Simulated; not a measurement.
# InCl: a test of stability by relaxation, part 2 of 3

The task, for InCl: break the symmetry and see whether a relaxation comes back and disturb the structure and relax it again.

DFT PBE+D3(BJ), scalar-relativistic, plane waves, PAW. The steps go on from the part before.

### Step 5. Relaxation of the disturbed structure

File input.yaml:

```yaml
crystal:
  lattice:
    - [2.1542594448, -6.0332414017, 0.0]
    - [2.1542594448, 6.0332414017, 0.0]
    - [0.0, 0.0, 4.4417485092]
  atoms:
    - { symbol: In, position: [0.3558167693, 0.6126309141, 0.7097699478] }
    - { symbol: In, position: [0.714055008, 0.3806019416, 0.3706901566] }
    - { symbol: Cl, position: [0.8114022878, 0.1570453956, 0.2097699478] }
    - { symbol: Cl, position: [0.1187259348, 0.8497217486, 0.7097699478] }
basis:
  ecutwfc: 420
kpoints:
  mp_grid: { grid: [6, 6, 6] }
hamiltonian:
  xc: pbe
  dispersion: d3bj
scf:
  occupations: { method: gaussian, width: 0.05 }
output:
  forces: true
  stress: true
  eigenvalues: true
relax:
  adjacent_minimum: "off"
  f_tol: 0.01
  max_steps: 80
  cell: { stress_tol: 0.1 }
```

Command:

```sh
> dft run input.yaml --threads 1 --pin off --max-ram 2560MiB --backend cpu --events-out ev --progress --plain --runs-dir out
```

Standard output:

```text
Warning: RAYON_NUM_THREADS=1 ignored (pool sized by the plan → 1); use --threads N
Engine: dft, aarch64-unknown-linux-gnu
Pseudopotentials: kind: paw
Pseudopotential: In, paw, valence charge 13, recommended cutoff 420 eV (normal), In.paw
Pseudopotential: Cl, paw, valence charge 7, recommended cutoff 420 eV (normal), Cl.paw
Functional definition: PBE
  parameter kappa = 0.804
  parameter beta = 0.06672455060314922
  exchange = pbe_x(kappa = kappa, mu = beta*pi^2/3)
  correlation = pbe_c(beta = beta)
Crystal: 4 atoms, lattice volume = 115.460 Å³
Basis set: ecut = 420 eV, 2253 PW (Γ), exchange–correlation on 90×90×60 points (8 copies of the dense FFT grid, shifted against one another)
Bands: 24, of which v1, the nominal top of the filled ones, is band 20 counted from 1 (19 counted from 0)
Symmetry: 1 space group operations
Space group: P1 (ITA 1), of the structure as read, at distance tolerance 4.9e-5 Å
k-points: 112 of 216 (time reversal used)
Non-local potential: In, projectors of the file, l = 0: 2, l = 1: 2, l = 2: 2, l = 3: 2
Non-local potential: Cl, projectors of the file, l = 0: 2, l = 1: 2, l = 2: 2
PAW form: soft (Blöchl's): semilocal exchange-correlation on the pseudo side does not see the compensation charge
PAW one-centre angular grid: In, 590 points (default); XC on 64 Gauss nodes
PAW one-centre angular grid: Cl, 110 points (default); XC on 64 Gauss nodes
Initial density: superposition of atomic densities (neutral atoms: chi_scale 0, normalization atom), corrected by the library's trained network
Initial wavefunctions: pseudopotential atomic-orbital guess
Functional: x = pbe(κ = 0.804, μ = 0.2195149727645171), c = pbe(β = 0.06672455060314922)
SCF iter   1: F=—  HF=-13355.990218 eV  |F-HF|=—  |Δ(HF+E_count)|=         —  Δρ=4.43e-3  dr2=8.06e-2  ethr=1.77e-3  ⟨swp⟩=6.8  Hψ=12843  notcnv=0
preconditioner: auto → Resta (q_TF=auto, 2.286 Å⁻¹)  ε∞=3.6  [insulator: Δε(μ)=0.131 eV  Ē_g=13.456 eV  σ=0.050 eV  W_gap=0.93  n_scr=26 (ndim 8)  ℏωp=21.9 eV  f_vac=0.034  D(μ)=0.08/eV (n_scr^D=0)  ε∞_Penn≈3.6]
SCF iter   2: F=—  HF=-13355.970728 eV  |F-HF|=—  |Δ(HF+E_count)|=   1.95e-2  Δρ=2.09e-3  dr2=1.52e-2  ethr=2.02e-4  ⟨swp⟩=2.7  Hψ=4955  notcnv=0
SCF iter   3: F=—  HF=-13355.967389 eV  |F-HF|=—  |Δ(HF+E_count)|=   3.34e-3  Δρ=6.63e-4  dr2=1.38e-3  ethr=3.79e-5  ⟨swp⟩=2.1  Hψ=3419  notcnv=0
SCF iter   4: F=—  HF=-13355.967463 eV  |F-HF|=—  |Δ(HF+E_count)|=   7.46e-5  Δρ=2.28e-4  dr2=8.50e-5  ethr=3.44e-6  ⟨swp⟩=2.0  Hψ=3547  notcnv=0
SCF iter   5: F=—  HF=-13355.967513 eV  |F-HF|=—  |Δ(HF+E_count)|=   5.00e-5  Δρ=5.87e-5  dr2=6.85e-6  ethr=2.13e-7  ⟨swp⟩=3.0  Hψ=4929  notcnv=0
SCF iter   6: F=—  HF=-13355.967516 eV  |F-HF|=—  |Δ(HF+E_count)|=   2.94e-6  Δρ=1.99e-5  dr2=5.93e-7  ethr=1.71e-8  ⟨swp⟩=2.0  Hψ=4705  notcnv=0
SCF iter   7: F=-13355.967517 eV  HF=-13355.967517 eV  |F-HF|=4.85e-8  |Δ(HF+E_count)|=   6.41e-7  Δρ=5.33e-6  dr2=5.93e-8  ethr=2.50e-10  ⟨swp⟩=7.0  Hψ=13219  notcnv=0
SCF 1 converged in 7 iterations: F = -13355.967517 eV  dr2 = 5.93e-8
relax step   1: F+E_penalty+E_count = -13355.96751700 eV  Δ(F+E_penalty+E_count) = +0.000e0 eV  max|allowed force component| = 8.762e0 eV/Å  Δτ_max = 0.0000 Å  P = +12.383 GPa  Ω = 115.460 Å³  (7 SCF iters, dr2 threshold 1.00e-7 eV, accepted)
Crystal: 4 atoms, lattice volume = 118.712 Å³
Basis set: ecut = 420 eV, 2337 PW (Γ), exchange–correlation on 90×90×60 points (8 copies of the dense FFT grid, shifted against one another)
Initial density: handed on by an earlier stage of this run
Initial wavefunctions: those handed on with the density
iter 1 solved again at ethr=2.06e-4 eV; its pass at ethr=3.10e-3 eV (dr2=8.24e-2 eV) is discarded
SCF iter   1: F=—  HF=-13357.989491 eV  |F-HF|=—  |Δ(HF+E_count)|=         —  Δρ=8.64e-3  dr2=8.58e-2  ethr=2.06e-4  ⟨swp⟩=1.0  Hψ=15825  notcnv=0
preconditioner: auto → Resta (q_TF=auto, 2.276 Å⁻¹)  ε∞=3.7  [insulator: Δε(μ)=0.484 eV  Ē_g=13.203 eV  σ=0.050 eV  W_gap=1.00  n_scr=26 (ndim 8)  ℏωp=21.6 eV  f_vac=0.022  D(μ)=0.00/eV (n_scr^D=0)  ε∞_Penn≈3.7]
SCF iter   2: F=—  HF=-13357.966765 eV  |F-HF|=—  |Δ(HF+E_count)|=   2.27e-2  Δρ=3.68e-3  dr2=1.53e-2  ethr=2.06e-4  ⟨swp⟩=2.0  Hψ=4593  notcnv=0
SCF iter   3: F=—  HF=-13357.964339 eV  |F-HF|=—  |Δ(HF+E_count)|=   2.43e-3  Δρ=1.05e-3  dr2=1.73e-3  ethr=3.83e-5  ⟨swp⟩=2.3  Hψ=3956  notcnv=0
SCF iter   4: F=—  HF=-13357.964484 eV  |F-HF|=—  |Δ(HF+E_count)|=   1.46e-4  Δρ=1.99e-4  dr2=8.41e-5  ethr=4.33e-6  ⟨swp⟩=2.0  Hψ=4928  notcnv=0
SCF iter   5: F=—  HF=-13357.964547 eV  |F-HF|=—  |Δ(HF+E_count)|=   6.25e-5  Δρ=8.37e-5  dr2=1.23e-5  ethr=2.10e-7  ⟨swp⟩=3.0  Hψ=4928  notcnv=0
SCF iter   6: F=—  HF=-13357.964554 eV  |F-HF|=—  |Δ(HF+E_count)|=   6.97e-6  Δρ=1.79e-5  dr2=6.29e-7  ethr=3.08e-8  ⟨swp⟩=2.0  Hψ=4928  notcnv=0
SCF iter   7: F=-13357.964555 eV  HF=-13357.964555 eV  |F-HF|=4.44e-8  |Δ(HF+E_count)|=   9.44e-7  Δρ=5.56e-6  dr2=4.86e-8  ethr=1.00e-9  ⟨swp⟩=6.0  Hψ=11000  notcnv=0
WARN: dispersion: an atom stands within reach of a switch of its C6 between two reference coordination numbers of its element: through that C6 alone, e_disp changes by 0.025 eV or more while the distances to its neighbours run over a stretch of 0.05 Å that contains this geometry (sites counted from 0 in the run's list of atoms or, in a supercell that it derives, in that cell's: here a list of 4) — site 0 (In): coordination number 2.764 (about 2.36 to 3.17 with every neighbour 0.05 Å farther or nearer), switch near 2.437 between the references 2.935 (weight 0.93) and 1.938 (weight 0.07), e_disp changing by some 0.05 eV. This is how the published method behaves, and the energy and the forces stay consistent. Where you compare this geometry's total energy with another's, compare their components.e_disp too, and, where the geometries are yours to choose, keep both on one side of the switch, which a site's coordination number tells: a relaxation that ends in reach of it can search the other side under relax.adjacent_minimum: search, except where no move that the cell, the constraints and the symmetry allow carries the atom there
SCF 2 converged in 7 iterations: F = -13357.964555 eV  dr2 = 4.86e-8
relax step   2: F+E_penalty+E_count = -13357.96455456 eV  Δ(F+E_penalty+E_count) = -1.997e0 eV  max|allowed force component| = 2.911e0 eV/Å  Δτ_max = 0.1965 Å  P = +5.380 GPa  Ω = 118.712 Å³  energy of the carried Pulay correction = -6.936e-4 eV  (7 SCF iters, dr2 threshold 4.00e-7 eV, accepted)
Crystal: 4 atoms, lattice volume = 121.694 Å³
Basis set: ecut = 420 eV, 2395 PW (Γ), exchange–correlation on 90×90×60 points (8 copies of the dense FFT grid, shifted against one another)
iter 1 solved again at ethr=3.71e-4 eV; its pass at ethr=3.10e-3 eV (dr2=1.48e-1 eV) is discarded
SCF iter   1: F=—  HF=-13358.627641 eV  |F-HF|=—  |Δ(HF+E_count)|=         —  Δρ=8.48e-3  dr2=1.50e-1  ethr=3.71e-4  ⟨swp⟩=1.0  Hψ=16370  notcnv=0
preconditioner: auto → Resta (q_TF=auto, 2.267 Å⁻¹)  ε∞=3.7  [insulator: Δε(μ)=1.053 eV  Ē_g=13.060 eV  σ=0.050 eV  W_gap=1.00  n_scr=26 (ndim 8)  ℏωp=21.3 eV  f_vac=0.029  D(μ)=0.00/eV (n_scr^D=0)  ε∞_Penn≈3.7]
SCF iter   2: F=—  HF=-13358.588394 eV  |F-HF|=—  |Δ(HF+E_count)|=   3.92e-2  Δρ=3.03e-3  dr2=1.38e-2  ethr=3.71e-4  ⟨swp⟩=2.1  Hψ=4433  notcnv=0
SCF iter   3: F=—  HF=-13358.585036 eV  |F-HF|=—  |Δ(HF+E_count)|=   3.36e-3  Δρ=9.64e-4  dr2=1.47e-3  ethr=3.44e-5  ⟨swp⟩=2.2  Hψ=4202  notcnv=0
SCF iter   4: F=—  HF=-13358.584908 eV  |F-HF|=—  |Δ(HF+E_count)|=   1.28e-4  Δρ=1.69e-4  dr2=7.21e-5  ethr=3.67e-6  ⟨swp⟩=2.0  Hψ=3584  notcnv=0
SCF iter   5: F=—  HF=-13358.584938 eV  |F-HF|=—  |Δ(HF+E_count)|=   2.95e-5  Δρ=6.07e-5  dr2=7.31e-6  ethr=1.80e-7  ⟨swp⟩=2.6  Hψ=4702  notcnv=0
SCF iter   6: F=—  HF=-13358.584945 eV  |F-HF|=—  |Δ(HF+E_count)|=   7.00e-6  Δρ=2.03e-5  dr2=5.80e-7  ethr=1.83e-8  ⟨swp⟩=2.0  Hψ=4928  notcnv=0
SCF iter   7: F=-13358.584945 eV  HF=-13358.584945 eV  |F-HF|=4.70e-8  |Δ(HF+E_count)|=   6.94e-7  Δρ=5.49e-6  dr2=5.05e-8  ethr=1.00e-9  ⟨swp⟩=6.0  Hψ=11150  notcnv=0
WARN: dispersion: an atom stands within reach of a switch of its C6 between two reference coordination numbers of its element: through that C6 alone, e_disp changes by 0.025 eV or more while the distances to its neighbours run over a stretch of 0.05 Å that contains this geometry (sites counted from 0 in the run's list of atoms or, in a supercell that it derives, in that cell's: here a list of 4) — site 0 (In): coordination number 2.469 (about 2.10 to 2.84 with every neighbour 0.05 Å farther or nearer), switch near 2.437 between the references 2.935 (weight 0.56) and 1.938 (weight 0.44), e_disp changing by some 0.05 eV. This is how the published method behaves, and the energy and the forces stay consistent. Where you compare this geometry's total energy with another's, compare their components.e_disp too, and, where the geometries are yours to choose, keep both on one side of the switch, which a site's coordination number tells: a relaxation that ends in reach of it can search the other side under relax.adjacent_minimum: search, except where no move that the cell, the constraints and the symmetry allow carries the atom there
SCF 3 converged in 7 iterations: F = -13358.584945 eV  dr2 = 5.05e-8
relax step   3: F+E_penalty+E_count = -13358.58494526 eV  Δ(F+E_penalty+E_count) = -6.204e-1 eV  max|allowed force component| = 1.384e0 eV/Å  Δτ_max = 0.1946 Å  P = +3.581 GPa  Ω = 121.694 Å³  energy of the carried Pulay correction = -1.313e-3 eV  (7 SCF iters, dr2 threshold 4.00e-7 eV, accepted)
[... from here on, the SCF cycles and remarks between the steps are left out ...]
relax step   4: F+E_penalty+E_count = -13358.86429215 eV  Δ(F+E_penalty+E_count) = -2.793e-1 eV  max|allowed force component| = 4.207e-1 eV/Å  Δτ_max = 0.1904 Å  P = +0.014 GPa  Ω = 126.830 Å³  energy of the carried Pulay correction = -2.344e-3 eV  (7 SCF iters, dr2 threshold 4.00e-7 eV, accepted)
relax step   5: F+E_penalty+E_count = -13358.91108769 eV  Δ(F+E_penalty+E_count) = -4.680e-2 eV  max|allowed force component| = 1.171e-1 eV/Å  Δτ_max = 0.2000 Å  P = +0.829 GPa  Ω = 123.355 Å³  energy of the carried Pulay correction = -1.651e-3 eV  (7 SCF iters, dr2 threshold 4.00e-7 eV, accepted)
relax step   6: F+E_penalty+E_count = -13358.92876118 eV  Δ(F+E_penalty+E_count) = -1.767e-2 eV  max|allowed force component| = 1.245e-1 eV/Å  Δτ_max = 0.1763 Å  P = +0.024 GPa  Ω = 125.295 Å³  energy of the carried Pulay correction = -2.040e-3 eV  (6 SCF iters, dr2 threshold 4.00e-7 eV, accepted)
relax step   7: F+E_penalty+E_count = -13358.93493086 eV  Δ(F+E_penalty+E_count) = -6.170e-3 eV  max|allowed force component| = 5.918e-2 eV/Å  Δτ_max = 0.1314 Å  P = +1.563 GPa  Ω = 124.768 Å³  energy of the carried Pulay correction = -1.935e-3 eV  (6 SCF iters, dr2 threshold 4.00e-7 eV, accepted)
relax step   8: F+E_penalty+E_count = -13358.96014782 eV  Δ(F+E_penalty+E_count) = -2.522e-2 eV  max|allowed force component| = 8.344e-2 eV/Å  Δτ_max = 0.0437 Å  P = +1.806 GPa  Ω = 127.110 Å³  energy of the carried Pulay correction = -2.399e-3 eV  (6 SCF iters, dr2 threshold 4.00e-7 eV, accepted)
relax step   9: F+E_penalty+E_count = -13358.96821535 eV  Δ(F+E_penalty+E_count) = -8.068e-3 eV  max|allowed force component| = 1.889e-1 eV/Å  Δτ_max = 0.0730 Å  P = +0.234 GPa  Ω = 129.994 Å³  energy of the carried Pulay correction = -2.958e-3 eV  (6 SCF iters, dr2 threshold 4.00e-7 eV, accepted)
relax step  10: F+E_penalty+E_count = -13358.98025436 eV  Δ(F+E_penalty+E_count) = -1.204e-2 eV  max|allowed force component| = 1.751e-2 eV/Å  Δτ_max = 0.0755 Å  P = -0.219 GPa  Ω = 130.292 Å³  energy of the carried Pulay correction = -3.015e-3 eV  (6 SCF iters, dr2 threshold 4.00e-7 eV, accepted)
Crystal: 4 atoms, lattice volume = 130.043 Å³
Basis set: ecut = 420 eV, 2553 PW (Γ), exchange–correlation on 90×90×60 points (8 copies of the dense FFT grid, shifted against one another)
iter 1 solved again at ethr=7.98e-6 eV; its pass at ethr=3.10e-3 eV (dr2=3.19e-3 eV) is discarded
SCF iter   1: F=—  HF=-13358.981995 eV  |F-HF|=—  |Δ(HF+E_count)|=         —  Δρ=1.35e-3  dr2=3.36e-3  ethr=7.98e-6  ⟨swp⟩=2.0  Hψ=14409  notcnv=0
preconditioner: auto → Resta (q_TF=auto, 2.242 Å⁻¹)  ε∞=3.6  [insulator: Δε(μ)=1.760 eV  Ē_g=12.850 eV  σ=0.050 eV  W_gap=1.00  n_scr=26 (ndim 8)  ℏωp=20.6 eV  f_vac=0.034  D(μ)=0.00/eV (n_scr^D=0)  ε∞_Penn≈3.6]
SCF iter   2: F=—  HF=-13358.981036 eV  |F-HF|=—  |Δ(HF+E_count)|=   9.59e-4  Δρ=4.64e-4  dr2=2.80e-4  ethr=7.98e-6  ⟨swp⟩=2.0  Hψ=4686  notcnv=0
SCF iter   3: F=—  HF=-13358.980981 eV  |F-HF|=—  |Δ(HF+E_count)|=   5.48e-5  Δρ=1.32e-4  dr2=1.88e-5  ethr=7.00e-7  ⟨swp⟩=2.1  Hψ=4643  notcnv=0
SCF iter   4: F=—  HF=-13358.980977 eV  |F-HF|=—  |Δ(HF+E_count)|=   4.07e-6  Δρ=2.31e-5  dr2=1.19e-6  ethr=4.70e-8  ⟨swp⟩=2.1  Hψ=3646  notcnv=0
SCF iter   5: F=-13358.980977 eV  HF=-13358.980977 eV  |F-HF|=1.85e-8  |Δ(HF+E_count)|=   5.84e-7  Δρ=7.45e-6  dr2=1.29e-7  ethr=6.20e-10  ⟨swp⟩=6.6  Hψ=12824  notcnv=0
WARN: dispersion: an atom stands within reach of a switch of its C6 between two reference coordination numbers of its element: through that C6 alone, e_disp changes by 0.025 eV or more while the distances to its neighbours run over a stretch of 0.05 Å that contains this geometry (sites counted from 0 in the run's list of atoms or, in a supercell that it derives, in that cell's: here a list of 4) — site 0 (In): coordination number 2.234 (about 1.92 to 2.55 with every neighbour 0.05 Å farther or nearer), switch near 2.437 between the references 1.938 (weight 0.83) and 2.935 (weight 0.17), e_disp changing by some 0.05 eV; site 1 (In): coordination number 2.234 (about 1.92 to 2.55 with every neighbour 0.05 Å farther or nearer), switch near 2.437 between the references 1.938 (weight 0.83) and 2.935 (weight 0.17), e_disp changing by some 0.05 eV; some 0.09 eV in sum. This is how the published method behaves, and the energy and the forces stay consistent. Where you compare this geometry's total energy with another's, compare their components.e_disp too, and, where the geometries are yours to choose, keep both on one side of the switch, which a site's coordination number tells: a relaxation that ends in reach of it can search the other side under relax.adjacent_minimum: search, except where no move that the cell, the constraints and the symmetry allow carries the atom there
SCF 11 converged in 5 iterations: F = -13358.980977 eV  dr2 = 1.29e-7
relax step  11: F+E_penalty+E_count = -13358.98097725 eV  Δ(F+E_penalty+E_count) = -7.229e-4 eV  max|allowed force component| = 1.357e-2 eV/Å  Δτ_max = 0.0300 Å  P = +0.047 GPa  Ω = 130.043 Å³  energy of the carried Pulay correction = -2.967e-3 eV  (5 SCF iters, dr2 threshold 2.48e-7 eV, accepted)
Crystal: 4 atoms, lattice volume = 130.051 Å³
iter 1 solved again at ethr=2.60e-7 eV; its pass at ethr=3.10e-3 eV (dr2=1.04e-4 eV) is discarded
SCF iter   1: F=—  HF=-13358.981129 eV  |F-HF|=—  |Δ(HF+E_count)|=         —  Δρ=2.80e-4  dr2=1.10e-4  ethr=2.60e-7  ⟨swp⟩=2.9  Hψ=15552  notcnv=0
preconditioner: auto → Resta (q_TF=auto, 2.242 Å⁻¹)  ε∞=3.6  [insulator: Δε(μ)=1.760 eV  Ē_g=12.846 eV  σ=0.050 eV  W_gap=1.00  n_scr=26 (ndim 8)  ℏωp=20.6 eV  f_vac=0.034  D(μ)=0.00/eV (n_scr^D=0)  ε∞_Penn≈3.6]
SCF iter   2: F=—  HF=-13358.981098 eV  |F-HF|=—  |Δ(HF+E_count)|=   3.10e-5  Δρ=1.04e-4  dr2=9.78e-6  ethr=2.60e-7  ⟨swp⟩=2.0  Hψ=4413  notcnv=0
SCF iter   3: F=—  HF=-13358.981090 eV  |F-HF|=—  |Δ(HF+E_count)|=   8.14e-6  Δρ=3.11e-5  dr2=8.53e-7  ethr=2.45e-8  ⟨swp⟩=2.1  Hψ=4676  notcnv=0
SCF iter   4: F=—  HF=-13358.981090 eV  |F-HF|=—  |Δ(HF+E_count)|=   4.24e-7  Δρ=4.46e-6  dr2=4.44e-8  ethr=2.13e-9  ⟨swp⟩=2.0  Hψ=3584  notcnv=0
```

It took 7.7 min on 1 thread of Arm Neoverse V1, shared host.

Time ran out before the run ended; nothing from it is used below.

### Step 6. Breaking the symmetry

All In atoms moved 0.3 Å in one direction. Displacements in the unstrained cell, with the mean shift removed:

```tsv
atom	ux (Å)	uy (Å)	uz (Å)
In1	0.028	-0.126	0.077
In2	0.028	-0.126	0.077
Cl3	-0.028	0.126	-0.077
Cl4	-0.028	0.126	-0.077
```

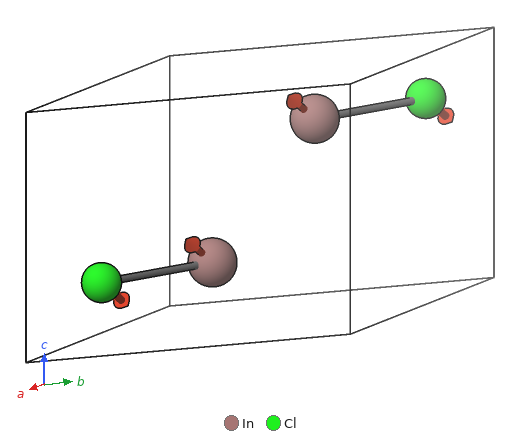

The displacements as arrows, enlarged. Each atom of the cell is drawn once.

### Step 7. The disturbed cell, one point

File input.yaml:

```yaml
crystal:
  lattice:
    - [2.1542594448, -6.0332414017, 0.0]
    - [2.1542594448, 6.0332414017, 0.0]
    - [0.0, 0.0, 4.4417485092]
  atoms:
    - { symbol: In, position: [0.4076825459, 0.6053377834, 0.76730092] }
    - { symbol: In, position: [0.6261772299, 0.3868430994, 0.26730092] }
    - { symbol: Cl, position: [0.8294082886, 0.1575713821, 0.23269908] }
    - { symbol: Cl, position: [0.1367319356, 0.8502477351, 0.73269908] }
basis:
  ecutwfc: 420
kpoints:
  mp_grid: { grid: [6, 6, 6] }
hamiltonian:
  xc: pbe
  dispersion: d3bj
scf:
  occupations: { method: gaussian, width: 0.05 }
output:
  forces: true
  stress: true
  eigenvalues: true
```

Command:

```sh
> dft run input.yaml --threads 1 --pin off --max-ram 2560MiB --backend cpu --events-out ev --progress --plain --runs-dir out
```

Standard output, shortened:

```text
Warning: RAYON_NUM_THREADS=1 ignored (pool sized by the plan → 1); use --threads N
[...]
[... 4 set-up lines as earlier in the session ...]
[...]
Crystal: 4 atoms, lattice volume = 115.460 Å³
Basis set: ecut = 420 eV, 2253 PW (Γ), exchange–correlation on 90×90×60 points (8 copies of the dense FFT grid, shifted against one another)
[...]
WARN: dispersion: an atom stands within reach of a switch of its C6 between two reference coordination numbers of its element: through that C6 alone, e_disp changes by 0.025 eV or more while the distances to its neighbours run over a stretch of 0.05 Å that contains this geometry (sites [...]
Free energy (F): -13358.857147 eV
[...]
E sigma→0 (E₀):  -13358.857147 eV
Fermi energy:    6.125980 eV
[...]
--- Forces (eV/Å), atoms counted from 1 ---
  atom   1  In    -0.03779977     0.03855422    -0.03690065
  atom   2  In    -0.02903061     0.53660120    -0.06699521
  atom   3  Cl     0.02945241    -0.45188756     0.05194644
  atom   4  Cl     0.03739319    -0.12325496     0.05195177
[...]
--- Stress (GPa, compression-positive) ---
        0.426196       0.017910       0.077586
        0.017910       1.364324       0.141203
        0.077586       0.141202       0.441831
  P = ⅓ Tr σ = 0.7441 GPa (7.441 kbar)
--- Band table (eV; the first three rows and the last of 112) ---
[... band rows left out ...]
[...]
```

Run time: 30 s. Hardware: 1 thread of Arm Neoverse V1, shared host; peak memory 0.49 GiB.

[end of part 2 of 3]
